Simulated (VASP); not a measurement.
# The band structure of ZrSi₂, by element

ZrSi₂ in the orthorhombic space group Cmcm; a = 3.755 Å, b = 14.929 Å and c = 3.720 Å. An r²SCAN calculation by VASP (8 × 8 × 8 k-points). The size of the dots shows how much of each state lies on each element, as shares of the weight projected on atoms.

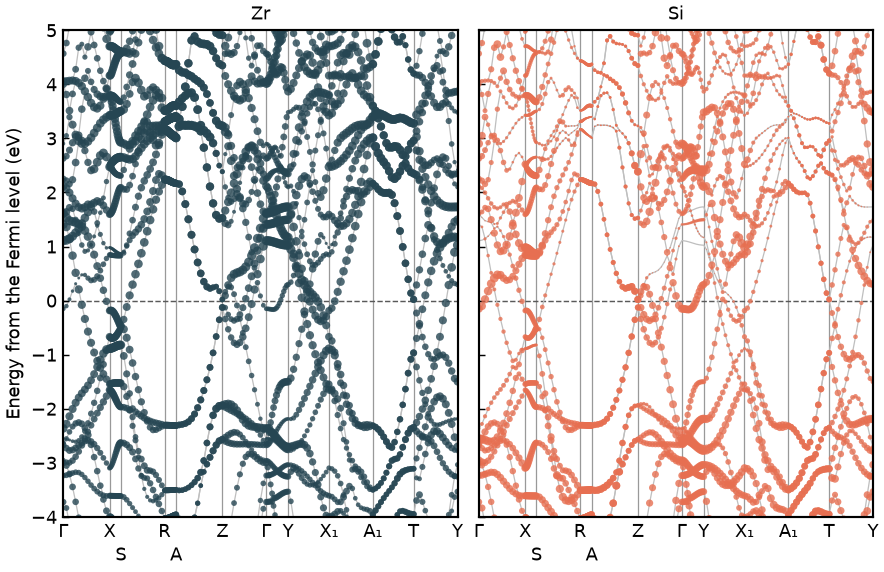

Within 0.3 eV of the Fermi level the states on these lines have 57 % of their weight on Zr and 43 % on Si.

The run (VASP, SCF and bands, r2SCAN, ZrSi2, 6 atoms, k-mesh 8×8×8, cutoff 400 eV) took 10 min on 4 MPI ranks of AMD EPYC 7R43 (Zen 3), shared host.
